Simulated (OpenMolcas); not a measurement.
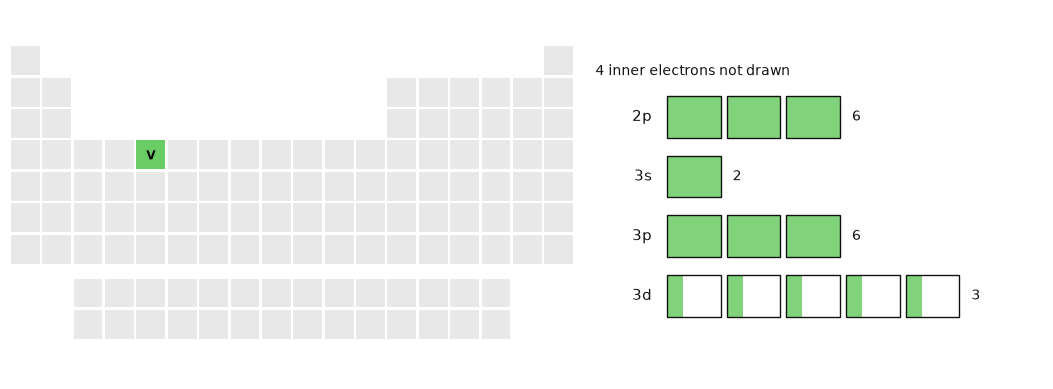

Left, the place of vanadium in the periodic table; right, the outer shells of the leading configuration of the lowest level: a box for each of the 2l + 1 orbitals, shaded by the share of the shell that is filled, with the electron count at the right.

# V²⁺: multiconfigurational calculation (part 1 of 2)

- system: V²⁺, among 6 point charges of −0.98 e at 2.02 Å, octahedron (Oh), whose field is part of the energies.
- method: state-averaged CASSCF, active space 3 electrons in the shell 3d, basis ANO-RCC-VDZP, DKH2 scalar Hamiltonian, spin-orbit coupling by RASSI with atomic mean-field integrals (OpenMolcas)

The input:
```
&GATEWAY
Coord
1

V 0.0 0.0 0.0
Basis=ANO-RCC-VDZP
Group=XYZ
NoMove
AngMom=0.0 0.0 0.0
AMFI
XField
3 Angstrom 0
2.020000 0.000000 0.000000 -0.980000
0.000000 2.020000 0.000000 -0.980000
0.000000 0.000000 2.020000 -0.980000
&SEWARD
&RASSCF
FileOrb=start.orb
Symmetry=1
Spin=4
nActEl=3 0 0
Inactive=3 6
Ras2=5 0
CIRoot=10 10 1
SDav=10
CIMx=300
Iter=120 100
PrWF=0.3
OrbListing=Nothing
MaxOrb=0
>>> COPY $Project.JobIph JOB001
&RASSCF
FileOrb=start.orb
Symmetry=1
Spin=2
nActEl=3 0 0
Inactive=3 6
Ras2=5 0
CIRoot=40 40 1
SDav=40
CIMx=300
Iter=120 100
PrWF=0.3
OrbListing=Nothing
MaxOrb=0
>>> COPY $Project.JobIph JOB002
&RASSI
NrOfJobIphs=2 10 40
1 2 3 4 5 6 7 8 9 10
1 2 3 4 5 6 7 8 9 10 11 12 13 14 15 16 17 18 19 20 21 22 23 24 25 26 27
28 29 30 31 32 33 34 35 36 37 38 39 40
IphNames
JOB001
JOB002
EJob
SpinOrbit
DIPRint=1.0
SOCoupling=1000.0
Subsets=2
Property=9
'ANGMOM' 1 'ANGMOM' 2 'ANGMOM' 3 'MLTPL  1' 1 'MLTPL  1' 2 'MLTPL  1' 3
'AMFI' 1 'AMFI' 2 'AMFI' 3
SOProperty=3
'ANGMOM' 1 'ANGMOM' 2 'ANGMOM' 3
```

The file start.orb holds starting orbitals from an earlier step. A driver script formed the levels outside the program, from RASSI's spin-orbit matrix and the active-space energies, averaged over the components of each term or state.

Hardware: 1 thread of Arm Neoverse V1, 24 GiB of memory available, shared host.

Launched with:
```bash
OMP_NUM_THREADS=1 MOLCAS_MEM=1689 MOLCAS_PROJECT=a pymolcas a.inp > a.log  # once for each step of the input, in one work folder
```

The program's output (extracts):
```
--- SEWARD ---
Basis set label: V.ANO-RCC...5S4P2D1F.

      Electronic valence basis set:
      ------------------
      Associated Effective Charge  23.000000 au
      Associated Actual Charge     23.000000 au
      Nuclear Model: Point charge

      Shell  nPrim  nBasis  Cartesian Spherical Contaminant
         s      21       5        X
         p      15       4        X
         d      10       2                 X
         f       6       1                 X
                  Relativistic Douglas-Kroll-Hess integrals:
                    - DKH order of Hamiltonian: 2
                    - DKH order of Properties : 0
                  Atomic mean-field integrals
--- RASSCF ---
Wave function specifications:
      -----------------------------

      Number of closed shell electrons          18
      Number of electrons in active shells       3
      Max number of holes in RAS1 space          0
      Max nr of electrons in RAS3 space          0
      Number of inactive orbitals                9
      Number of active orbitals                  5
      Number of secondary orbitals              20
      Spin quantum number                      1.5
      State symmetry                             1
Orbital specifications:
      -----------------------

      Symmetry species                           1   2
                                                ag  au
      Frozen orbitals                            0   0
      Inactive orbitals                          3   6
      Active orbitals                            5   0
      RAS1 orbitals                              0   0
      RAS2 orbitals                              5   0
      RAS3 orbitals                              0   0
      Secondary orbitals                         7  13
      Deleted orbitals                           0   0
      Number of basis functions                 15  19
      Number of CSFs                            10
      Number of root(s) required                10
      Iter CI   SX   CI       RASSCF       Energy    max ROT     max BLB   max BLB  Level Ln srch  Step   QN
          iter iter root      energy       change     param      element    value   shift minimum  type update
 Nr of preliminary CI iterations:   1
        1   1    5    0  -950.44064556    0.00E+00  -1.04E-01*   6  12 2 -1.22E-01*  0.60   0.00    SX    NO
        2   1    5    0  -950.47946770   -3.88E-02* -1.48E-02    6  12 2  6.37E-02*  0.70   0.00    SX    NO
        3   1    5    0  -950.48193468   -2.47E-03* -1.06E-02    4  10 2  9.78E-03*  0.70   0.00    SX    NO
        4   1    5    0  -950.48228968   -3.55E-04*  4.20E-03    4  10 2  5.68E-03*  0.70   0.00    SX    NO
        5   1    4    0  -950.48235434   -6.47E-05* -3.16E-03    4  10 2  2.08E-03*  0.70   1.76    LS   YES
        6   1    4    0  -950.48236917   -1.48E-05* -2.23E-04    6  12 2 -6.33E-04*  0.71   1.01    QN   YES
        7   1    4    0  -950.48236943   -2.62E-07* -8.03E-05    6   9 2 -9.58E-05   0.71   1.16    QN   YES
        8   1    3    0  -950.48236946   -2.93E-08* -3.40E-05    4  11 1 -1.93E-05   0.71   1.25    QN   YES
        9   1    3    0  -950.48236946   -2.27E-09   6.59E-06    6   9 2  9.57E-06   0.71   1.14    QN   YES
      Convergence after  9 iterations
       10   1    3    0  -950.48236946   -1.57E-10   6.59E-06    5   8 2  4.23E-06   0.71   1.14    QN   YES
      Natural orbitals and occupation numbers for root  1
      sym 1:   1.000000   1.000000   0.000000   1.000000   0.000000
      Natural orbitals and occupation numbers for root  2
      sym 1:   0.026772   0.973228   0.026772   1.000000   0.973228
      Natural orbitals and occupation numbers for root  3
      sym 1:   1.000000   0.221162   0.221162   0.778838   0.778838
::    RASSCF root number  1 Total energy:   -950.52536724
::    RASSCF root number  2 Total energy:   -950.50614457
::    RASSCF root number  3 Total energy:   -950.50614457
::    RASSCF root number  4 Total energy:   -950.50614457
::    RASSCF root number  5 Total energy:   -950.49107014
::    RASSCF root number  6 Total energy:   -950.49107014
::    RASSCF root number  7 Total energy:   -950.49107014
::    RASSCF root number  8 Total energy:   -950.43556110
::    RASSCF root number  9 Total energy:   -950.43556110
::    RASSCF root number 10 Total energy:   -950.43556110
--- RASSCF ---
Wave function specifications:
      -----------------------------

      Number of closed shell electrons          18
      Number of electrons in active shells       3
      Max number of holes in RAS1 space          0
      Max nr of electrons in RAS3 space          0
      Number of inactive orbitals                9
      Number of active orbitals                  5
      Number of secondary orbitals              20
      Spin quantum number                      0.5
      State symmetry                             1
Orbital specifications:
      -----------------------

      Symmetry species                           1   2
                                                ag  au
      Frozen orbitals                            0   0
      Inactive orbitals                          3   6
      Active orbitals                            5   0
      RAS1 orbitals                              0   0
      RAS2 orbitals                              5   0
      RAS3 orbitals                              0   0
      Secondary orbitals                         7  13
      Deleted orbitals                           0   0
      Number of basis functions                 15  19
      Number of CSFs                            40
      Number of root(s) required                40
      Iter CI   SX   CI       RASSCF       Energy    max ROT     max BLB   max BLB  Level Ln srch  Step   QN
          iter iter root      energy       change     param      element    value   shift minimum  type update
 Nr of preliminary CI iterations:   1
        1   1    3    0  -950.38752184    0.00E+00  -1.27E-02    6  13 1 -1.07E-02*  0.70   0.00    SX    NO
        2   1    5    0  -950.38856519   -1.04E-03*  2.92E-03    4  12 2 -1.13E-02*  0.68   0.00    SX    NO
        3   1    5    0  -950.38870923   -1.44E-04* -1.46E-03    4  12 2 -3.39E-03*  0.68   0.00    SX    NO
        4   1    4    0  -950.38873520   -2.60E-05* -5.60E-04    4  12 2 -1.58E-03*  0.68   0.00    SX    NO
        5   1    4    0  -950.38874002   -4.83E-06* -4.26E-04    4  12 2 -6.46E-04*  0.68   1.76    LS   YES
        6   1    4    0  -950.38874113   -1.11E-06*  1.84E-05    4  12 2  6.64E-05   0.68   1.00    QN   YES
        7   1    3    0  -950.38874114   -5.86E-09  -1.89E-05    4   9 2  1.68E-05   0.68   1.39    QN   YES
      Convergence after  7 iterations
        8   1    3    0  -950.38874114   -1.02E-09  -1.89E-05    4  12 2 -2.91E-06   0.68   1.39    QN   YES
      Natural orbitals and occupation numbers for root  1
      sym 1:   0.899849   0.989890   0.094365   0.958334   0.057562
      Natural orbitals and occupation numbers for root  2
      sym 1:   0.998867   0.908825   0.057562   0.940381   0.094365
      Natural orbitals and occupation numbers for root  3
      sym 1:   0.857702   0.953262   0.075840   0.940420   0.172776
::    RASSCF root number  1 Total energy:   -950.45222000
::    RASSCF root number  2 Total energy:   -950.45222000
::    RASSCF root number  3 Total energy:   -950.44926233
::    RASSCF root number  4 Total energy:   -950.44926233
::    RASSCF root number  5 Total energy:   -950.44926233
::    RASSCF root number  6 Total energy:   -950.44185241
::    RASSCF root number  7 Total energy:   -950.43585440
::    RASSCF root number  8 Total energy:   -950.43585440
::    RASSCF root number  9 Total energy:   -950.43585440
::    RASSCF root number 10 Total energy:   -950.42533681
::    RASSCF root number 11 Total energy:   -950.42533681
::    RASSCF root number 12 Total energy:   -950.42533681
::    RASSCF root number 13 Total energy:   -950.42438678
::    RASSCF root number 14 Total energy:   -950.42438678
::    RASSCF root number 15 Total energy:   -950.42438678
::    RASSCF root number 16 Total energy:   -950.41735338
::    RASSCF root number 17 Total energy:   -950.41735338
::    RASSCF root number 18 Total energy:   -950.40855706
::    RASSCF root number 19 Total energy:   -950.40855706
::    RASSCF root number 20 Total energy:   -950.40855706
::    RASSCF root number 21 Total energy:   -950.40368068
::    RASSCF root number 22 Total energy:   -950.40368068
::    RASSCF root number 23 Total energy:   -950.40368068
::    RASSCF root number 24 Total energy:   -950.39759331
::    RASSCF root number 25 Total energy:   -950.39759331
::    RASSCF root number 26 Total energy:   -950.39759331
::    RASSCF root number 27 Total energy:   -950.38409309
::    RASSCF root number 28 Total energy:   -950.38409309
::    RASSCF root number 29 Total energy:   -950.35605261
::    RASSCF root number 30 Total energy:   -950.35355843
```

(Continued in part 2.) Outcome of the run: converged.

Run time: the OpenMolcas run behind this took 10 s of wall time on one thread of Arm Neoverse V1. The machine was shared with other jobs, which can slow a run.
